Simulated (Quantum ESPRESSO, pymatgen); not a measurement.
**CdO (Monteponite): relaxed cells against the measured structure**

The experiment: a structure determination of CdO (Monteponite) (doi:10.1007/s002690050229, 1999; from the Crystallography Open Database) gives coordinates of symmetry Fm-3m and, in the standard setting, a = 4.6963 Å, at room temperature. Of 1 other database entry left by a screen for date, conditions and known doubts (one for each paper, copies merged, outliers from papers on other subjects dropped), 1 agrees within 0.3 % on the edges; its volume differs by -0.1 %. The calculations give a static lattice, without the thermal and zero-point expansion that the measured cell holds, so a cell somewhat smaller than measured can be the better one. The base settings aren't converged: a higher cutoff moves the PBE volume by -0.4 %. How near does each level of theory come, and at what cost?

Calculated with Quantum ESPRESSO 7.5; plane-wave DFT, scalar-relativistic, without spin-orbit coupling; levels PBE, PBEsol, LDA, vdW-DF-cx, rVV10 and rev-vdW-DF2, program as each step says.

**1. Set-up**

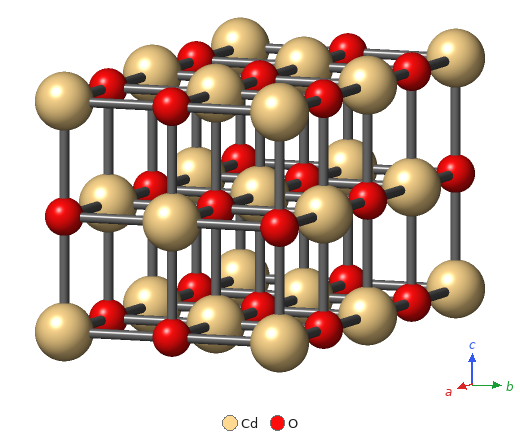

Start, viewed slightly off an axis; cadmium orange, oxygen red. 2×1×1 cells are drawn. This picture shows the conventional cell, with its axes. Some periodic images of atoms are drawn too.

**2. PBE, the base run (Quantum ESPRESSO, GBRV 1.5 ultrasoft)**

PBE is the base level; it sets the cell against which the other runs are read. The cutoff is 544 eV.

pw.in reads:

```
&control
  calculation = 'vc-relax'
  pseudo_dir = './'
  outdir = './tmp'
  disk_io = 'none'
  tstress = .true.
  tprnfor = .true.
  forc_conv_thr = 3.89e-04
  etot_conv_thr = 1.0e-4
  nstep = 60
/
&system
  ibrav = 0
  nat = 2
  ntyp = 2
  ecutwfc = 40
  ecutrho = 240
  occupations = 'smearing'
  smearing = 'fd'
  degauss = 0.00367
/
&electrons
  conv_thr = 1.0e-08
  mixing_beta = 0.4
  electron_maxstep = 120
/
&ions
/
&cell
  press_conv_thr = 0.15
/
ATOMIC_SPECIES
  Cd 112.414 cd_pbe_v1.uspp.F.UPF
  O 15.999 o_pbe_v1.2.uspp.F.UPF
CELL_PARAMETERS angstrom
  0.00000000 2.34815000 2.34815000
  2.34815000 0.00000000 2.34815000
  2.34815000 2.34815000 0.00000000
ATOMIC_POSITIONS crystal
  Cd 0.00000000 0.00000000 0.00000000
  O 0.50000000 0.50000000 0.50000000
K_POINTS automatic
  10 10 10 0 0 0
```

Run with:

```bash
OMP_NUM_THREADS=1 mpirun -n 4 pw.x -nk 4 -in pw.in > pw.x.log
```

The program printed:

```text
Program PWSCF v.7.5 starts

     This program is part of the open-source Quantum ESPRESSO suite
     for quantum simulation of materials; please cite
         "P. Giannozzi et al., J. Phys.:Condens. Matter 21 395502 (2009);
         "P. Giannozzi et al., J. Phys.:Condens. Matter 29 465901 (2017);
         "P. Giannozzi et al., J. Chem. Phys. 152 154105 (2020);
          URL
     in publications or presentations arising from this work. More details at

     Parallel version (MPI & OpenMP), running on       4 processor cores
     Number of MPI processes:                 4
     Threads/MPI process:                     1

     MPI processes distributed on     1 nodes
     66790 MiB available memory on the printing compute node when the environment starts

     Current dimensions of program PWSCF are:
     Max number of different atomic species (ntypx) = 10
     Max number of k-points (npk) =  40000
     Max angular momentum in pseudopotentials (lmaxx) =  4
     Message from routine setup:
     using ibrav=0 with symmetry is DISCOURAGED, use correct ibrav instead

     K-points division:     npool     =       4
     Subspace diagonalization in iterative solution of the eigenvalue problem:
     a serial algorithm will be used

     G-vector sticks info
     --------------------
     sticks:   dense  smooth     PW     G-vecs:    dense   smooth      PW
     Sum         649     433    151                10969     5961    1139

     Using Slab Decomposition

     bravais-lattice index     =            0
     lattice parameter (alat)  =       6.2754  a.u.
     unit-cell volume          =     174.7447 (a.u.)^3
     number of atoms/cell      =            2
     number of atomic types    =            2
     number of electrons       =        18.00
     number of Kohn-Sham states=           13
     kinetic-energy cutoff     =      40.0000  Ry
     charge density cutoff     =     240.0000  Ry
     scf convergence threshold =      1.0E-08
     mixing beta               =       0.4000
     number of iterations used =            8  plain     mixing
     energy convergence thresh.=      1.0E-04
     force convergence thresh. =      3.9E-04
     press convergence thresh. =      1.5E-01
     Exchange-correlation= SLA  PW   PBE  PBE
                           (   1   4   3   4   0   0   0)
     nstep                     =           60

     celldm(1)=   6.275375  celldm(2)=   0.000000  celldm(3)=   0.000000
     celldm(4)=   0.000000  celldm(5)=   0.000000  celldm(6)=   0.000000

     crystal axes: (cart. coord. in units of alat)
               a(1) = (   0.000000   0.707107   0.707107 )
               a(2) = (   0.707107   0.000000   0.707107 )
               a(3) = (   0.707107   0.707107   0.000000 )

     reciprocal axes: (cart. coord. in units 2 pi/alat)
               b(1) = ( -0.707107  0.707107  0.707107 )
               b(2) = (  0.707107 -0.707107  0.707107 )
               b(3) = (  0.707107  0.707107 -0.707107 )

     PseudoPot. # 1 for Cd read from file:
     ./cd_pbe_v1.uspp.F.UPF
     Pseudo is Ultrasoft + core correction, Zval = 12.0
     Generated by new atomic code, or converted to UPF format
     Using radial grid of  889 points,  6 beta functions with:
                l(1) =   0
                l(2) =   0
                l(3) =   1
                l(4) =   1
                l(5) =   2
                l(6) =   2
     Q(r) pseudized with  6 coefficients,  rinner =    1.000   1.000   1.000
                                                       1.000   1.000

     PseudoPot. # 2 for O  read from file:
     ./o_pbe_v1.2.uspp.F.UPF
     Pseudo is Ultrasoft + core correction, Zval =  6.0
     Generated by new atomic code, or converted to UPF format
     Using radial grid of  737 points,  5 beta functions with:
                l(1) =   0
                l(2) =   0
                l(3) =   1
                l(4) =   1
[...]
Q(r) pseudized with  8 coefficients,  rinner =    0.900   0.900   0.900
                                                       0.900   0.900

     atomic species   valence    mass     pseudopotential
     Cd               12.00   112.41400     Cd( 1.00)
     O                 6.00    15.99900     O ( 1.00)

     48 Sym. Ops., with inversion, found

   Cartesian axes

     site n.     atom                  positions (alat units)
         1        Cd     tau(   1) = (   0.0000000   0.0000000   0.0000000  )
         2        O      tau(   2) = (   0.7071068   0.7071068   0.7071068  )

     number of k points=    47  Fermi-Dirac smearing, width (Ry)=  0.0037
     [... k-point list left out ...]

     Dense  grid:    10969 G-vectors     FFT dimensions: (  32,  32,  32)

     Smooth grid:     5961 G-vectors     FFT dimensions: (  25,  25,  25)

     Estimated max dynamical RAM per process >      22.84 MB

     Estimated total dynamical RAM >      83.31 MB

     Check: negative core charge=   -0.000001

     Initial potential from superposition of free atoms

     starting charge      17.5000, renormalised to      18.0000

     negative rho (up, down):  2.331E-02 0.000E+00
     Starting wfcs are   13 randomized atomic wfcs

     total cpu time spent up to now is        0.6 secs

     per-process dynamical memory:    21.5 Mb

[...]
Exchange-correlation= SLA  PW   PBE  PBE
                           (   1   4   3   4   0   0   0)

     celldm(1)=   6.275375  celldm(2)=   0.000000  celldm(3)=   0.000000
     celldm(4)=   0.000000  celldm(5)=   0.000000  celldm(6)=   0.000000

     crystal axes: (cart. coord. in units of alat)
               a(1) = (  -0.000000   0.718374   0.718374 )
               a(2) = (   0.718374  -0.000000   0.718374 )
               a(3) = (   0.718374   0.718374  -0.000000 )

     reciprocal axes: (cart. coord. in units 2 pi/alat)
               b(1) = ( -0.696017  0.696017  0.696017 )
               b(2) = (  0.696017 -0.696017  0.696017 )
               b(3) = (  0.696017  0.696017 -0.696017 )

     PseudoPot. # 1 for Cd read from file:
     ./cd_pbe_v1.uspp.F.UPF
     Pseudo is Ultrasoft + core correction, Zval = 12.0
     Generated by new atomic code, or converted to UPF format
     Using radial grid of  889 points,  6 beta functions with:
[...]
Q(r) pseudized with  6 coefficients,  rinner =    1.000   1.000   1.000
                                                       1.000   1.000

     PseudoPot. # 2 for O  read from file:
     ./o_pbe_v1.2.uspp.F.UPF
     Pseudo is Ultrasoft + core correction, Zval =  6.0
     Generated by new atomic code, or converted to UPF format
     Using radial grid of  737 points,  5 beta functions with:
                l(1) =   0
                l(2) =   0
                l(3) =   1
                l(4) =   1
                l(5) =   2
     Q(r) pseudized with  8 coefficients,  rinner =    0.900   0.900   0.900
                                                       0.900   0.900

     atomic species   valence    mass     pseudopotential
     Cd               12.00   112.41400     Cd( 1.00)
     O                 6.00    15.99900     O ( 1.00)

     48 Sym. Ops., with inversion, found

   Cartesian axes

     site n.     atom                  positions (alat units)
         1        Cd     tau(   1) = (  -0.0000000   0.0000000   0.0000000  )
         2        O      tau(   2) = (   0.7183736   0.7183736   0.7183736  )

     number of k points=    47  Fermi-Dirac smearing, width (Ry)=  0.0037
     [... k-point list left out ...]

     Dense  grid:    11575 G-vectors     FFT dimensions: (  32,  32,  32)

     Smooth grid:     6231 G-vectors     FFT dimensions: (  25,  25,  25)

     Estimated max dynamical RAM per process >      23.85 MB

     Estimated total dynamical RAM >      86.91 MB

     Check: negative core charge=   -0.000001

     Initial potential from superposition of free atoms

     starting charge      17.5000, renormalised to      18.0000

[...]
Starting wfcs are   13 randomized atomic wfcs

[...]
per-process dynamical memory:    28.5 Mb

     Self-consistent Calculation

[...]
c_bands:  2 eigenvalues not converged
[...]
total energy              =    -147.02456501 Ry
[...]
iteration #  6     ecut=    40.00 Ry     beta= 0.40
     Davidson diagonalization with overlap
     ethr =  3.71E-08,  avg # of iterations =  2.7

[...]
total cpu time spent up to now is        6.1 secs

     total energy              =    -147.02456697 Ry
     estimated scf accuracy    <       0.00000078 Ry

     iteration #  7     ecut=    40.00 Ry     beta= 0.40
     Davidson diagonalization with overlap
     ethr =  4.33E-09,  avg # of iterations =  3.5

[...]
total cpu time spent up to now is        6.2 secs

     total energy              =    -147.02456731 Ry
     estimated scf accuracy    <       0.00000004 Ry

     iteration #  8     ecut=    40.00 Ry     beta= 0.40
     Davidson diagonalization with overlap
     ethr =  2.09E-10,  avg # of iterations =  3.2

     negative rho (up, down):  2.332E-02 0.000E+00

     total cpu time spent up to now is        6.4 secs

     total energy              =    -147.02456736 Ry
     estimated scf accuracy    <          9.7E-09 Ry

     iteration #  9     ecut=    40.00 Ry     beta= 0.40
     Davidson diagonalization with overlap
     ethr =  5.37E-11,  avg # of iterations =  2.2

     negative rho (up, down):  2.332E-02 0.000E+00

     total cpu time spent up to now is        6.5 secs

     total energy              =    -147.02456737 Ry
     estimated scf accuracy    <          1.4E-09 Ry

     iteration # 10     ecut=    40.00 Ry     beta= 0.40
     Davidson diagonalization with overlap
     ethr =  7.71E-12,  avg # of iterations =  3.2

     negative rho (up, down):  2.332E-02 0.000E+00

     total cpu time spent up to now is        6.7 secs

     End of self-consistent calculation
     [... eigenvalues left out ...]
     the Fermi energy is     9.6192 ev

!    total energy              =    -147.02456737 Ry
     estimated scf accuracy    <          1.6E-11 Ry
     smearing contrib. (-TS)   =      -0.00004054 Ry
     internal energy E=F+TS    =    -147.02452683 Ry

     The total energy is F=E-TS. E is the sum of the following terms:
     one-electron contribution =     -17.74898046 Ry
     hartree contribution      =      26.39488372 Ry
     xc contribution           =     -46.73268359 Ry
     ewald contribution        =    -108.93774650 Ry

     convergence has been achieved in  10 iterations

     negative rho (up, down):  2.332E-02 0.000E+00

     Forces acting on atoms (cartesian axes, Ry/au):

     atom    1 type  1   force =     0.00000000    0.00000000    0.00000000
     atom    2 type  2   force =    -0.00000000   -0.00000000   -0.00000000

     Total force =     0.000000     Total SCF correction =     0.000000

     Computing stress (Cartesian axis) and pressure

     negative rho (up, down):  2.332E-02 0.000E+00
          total   stress  (Ry/bohr**3)                   (kbar)     P=        3.25
   0.00002207  -0.00000000   0.00000000            3.25       -0.00        0.00
  -0.00000000   0.00002207  -0.00000000           -0.00        3.25       -0.00
   0.00000000   0.00000000   0.00002207            0.00        0.00        3.25

     Message from routine punch:
     Nothing written, as per user request (disk_io='none')

     [... timings left out ...]
=------------------------------------------------------------------------------=
   JOB DONE.
=------------------------------------------------------------------------------=
```

The job ended after 7.3 s (4 MPI ranks of Arm Neoverse V2, shared host; peak memory 0.29 GiB; 29 s of CPU time).

The steps of the relaxation:

```tsv
step	energy less that of the first step (eV)	largest force (eV/Å)	volume (Å³)
1	0.0000	0.0000	25.89
2	-0.0254	0.0000	26.84
3	-0.0270	0.0000	27.12
4	-0.0270	0.0000	27.15
5	-0.0314	0.0000	27.15
```

```tsv
conventional cell, symmetrised	before	after	change
a (Å)	4.696	4.771	+1.6 %
b (Å)	4.696	4.771	+1.6 %
c (Å)	4.696	4.771	+1.6 %
volume (Å³/atom)	12.95	13.58	+4.9 %
```

The relaxed structure:

```xyz
2
Lattice="0.0000 2.3856 2.3856 2.3856 0.0000 2.3856 2.3856 2.3856 0.0000" Properties=species:S:1:pos:R:3 pbc="T T T"
Cd    0.0000    0.0000    0.0000
O     2.3856    2.3856    2.3856
```

Quantum ESPRESSO ends a cell relaxation with one calculation on a basis chosen anew, whose energy isn't comparable with those of the walk. The program keeps the symmetry of the start, so no distortion to lower symmetry was tested.

Conventional cell: a = 4.7711 Å (+1.59 %); volume 13.576 Å³ an atom.

The last calculation, on a fresh basis, leaves +0.33 GPa. That residue limits the comparison, and a cutoff test may show a larger error.

PBE: volume error +4.9 %.

**3. PBEsol**

PBEsol weakens the gradient correction of PBE to suit densely packed solids, so it should fall between LDA and PBE.

pw.in: that of step 2 with these lines changed.

```diff
@@ -32,4 +32,4 @@
 ATOMIC_SPECIES
-  Cd 112.414 cd_pbe_v1.uspp.F.UPF
-  O 15.999 o_pbe_v1.2.uspp.F.UPF
+  Cd 112.414 cd_pbesol_v1.uspp.F.UPF
+  O 15.999 o_pbesol_v1.2.uspp.F.UPF
 CELL_PARAMETERS angstrom
```

The program printed:

```text
[banner, memory and clock lines left out]
Program PWSCF v.7.5 starts

          URL

     Message from routine setup:
     using ibrav=0 with symmetry is DISCOURAGED, use correct ibrav instead

     G-vector sticks info

     bravais-lattice index     =            0
     lattice parameter (alat)  =       6.2754  a.u.
     unit-cell volume          =     174.7447 (a.u.)^3
     number of atoms/cell      =            2
[...]
Computing stress (Cartesian axis) and pressure

     negative rho (up, down):  2.238E-02 0.000E+00
          total   stress  (Ry/bohr**3)                   (kbar)     P=       -0.06
[...]
-0.00000000  -0.00000044  -0.00000000           -0.00       -0.06       -0.00
  -0.00000000  -0.00000000  -0.00000044           -0.00       -0.00       -0.06

     Message from routine punch:
     Nothing written, as per user request (disk_io='none')

     [... timings left out ...]
[key lines of the parts left out:]
!    total energy              =    -146.72001124 Ry
the Fermi energy is    10.2372 ev
convergence has been achieved in  10 iterations
```

Run time: 6 s. Hardware: 4 MPI ranks; peak memory 0.28 GiB; 24 s of CPU time.

Conventional cell: a = 4.6996 Å (+0.07 %); volume 12.974 Å³ an atom.

PBEsol: volume error +0.2 %, against +4.9 % for PBE; the edges move by 1.50 % at most.

**4. LDA**

The local density approximation comes next; it usually gives cells that are too small.

pw.in: that of step 3 with these lines changed.

```diff
@@ -32,4 +32,4 @@
 ATOMIC_SPECIES
-  Cd 112.414 cd_pbesol_v1.uspp.F.UPF
-  O 15.999 o_pbesol_v1.2.uspp.F.UPF
+  Cd 112.414 cd_lda_v1.uspp.F.UPF
+  O 15.999 o_lda_v1.2.uspp.F.UPF
 CELL_PARAMETERS angstrom
```

The program printed:

```text
[banner, memory and clock lines left out]
Program PWSCF v.7.5 starts

          URL

     Message from routine setup:
     using ibrav=0 with symmetry is DISCOURAGED, use correct ibrav instead

     G-vector sticks info

     bravais-lattice index     =            0
     lattice parameter (alat)  =       6.2754  a.u.
     unit-cell volume          =     174.7447 (a.u.)^3
     number of atoms/cell      =            2
[...]
Computing stress (Cartesian axis) and pressure

     negative rho (up, down):  2.135E-02 0.000E+00
          total   stress  (Ry/bohr**3)                   (kbar)     P=       -1.83
[...]
-0.00000000  -0.00001243   0.00000000           -0.00       -1.83        0.00
  -0.00000000  -0.00000000  -0.00001243           -0.00       -0.00       -1.83

     Message from routine punch:
     Nothing written, as per user request (disk_io='none')

     [... timings left out ...]
[key lines of the parts left out:]
!    total energy              =    -146.81245914 Ry
the Fermi energy is    10.6080 ev
convergence has been achieved in  10 iterations
```

It took 7.1 s on 4 MPI ranks; peak memory 0.28 GiB; 28 s of CPU time.

Conventional cell: a = 4.6472 Å (-1.04 %); volume 12.546 Å³ an atom.

LDA: volume error -3.1 %, against +4.9 % for PBE; the edges move by 2.60 % at most.

**5. vdW-DF-cx**

vdW-DF-cx is a nonlocal functional that holds dispersion in the density itself; it runs on the PBE potentials.

pw.in: that of step 4 with these lines changed.

```diff
@@ -20,2 +20,3 @@
   degauss = 0.00367
+  input_dft = 'vdw-df-cx'
 /
@@ -32,4 +33,4 @@
 ATOMIC_SPECIES
-  Cd 112.414 cd_lda_v1.uspp.F.UPF
-  O 15.999 o_lda_v1.2.uspp.F.UPF
+  Cd 112.414 cd_pbe_v1.uspp.F.UPF
+  O 15.999 o_pbe_v1.2.uspp.F.UPF
 CELL_PARAMETERS angstrom
```

The program printed:

```text
[banner, memory and clock lines left out]
Program PWSCF v.7.5 starts

          URL

     IMPORTANT: XC functional enforced from input :
     Exchange-correlation= VDW-DF-CX
                           (   1   4  27   0   1   0   0)
     Any further DFT definition will be discarded
     Please, verify this is what you really want

     Message from routine setup:
     using ibrav=0 with symmetry is DISCOURAGED, use correct ibrav instead

[...]
-0.00000000   0.00000000   0.00000362           -0.00        0.00        0.53

     Message from routine punch:
     Nothing written, as per user request (disk_io='none')

     [... timings left out ...]
Note: The following floating-point exceptions are signalling: IEEE_UNDERFLOW_FLAG
Note: The following floating-point exceptions are signalling: IEEE_UNDERFLOW_FLAG
Note: The following floating-point exceptions are signalling: IEEE_UNDERFLOW_FLAG
Note: The following floating-point exceptions are signalling: IEEE_UNDERFLOW_FLAG
[key lines of the parts left out:]
!    total energy              =    -146.86913709 Ry
the Fermi energy is    10.1425 ev
convergence has been achieved in  10 iterations
```

Run time: 22 s. Hardware: 4 MPI ranks; peak memory 0.33 GiB; 88 s of CPU time.

Conventional cell: a = 4.7110 Å (+0.31 %); volume 13.069 Å³ an atom.

vdW-DF-cx: volume error +0.9 %, against +4.9 % for PBE; the edges move by 1.26 % at most.

[end of part 1 of 2]

[Logs are printed without paths, hosts, clocks, repeated set-up lines and the standing remarks that a program may print on its own settings, such as how far it seeks lower states.]

[Hosts, paths, dates, database ids (printed as entryN), source tags and the programs' standing remarks are cut or masked in the printed files.]

[Quantum ESPRESSO's closing line is left out.]
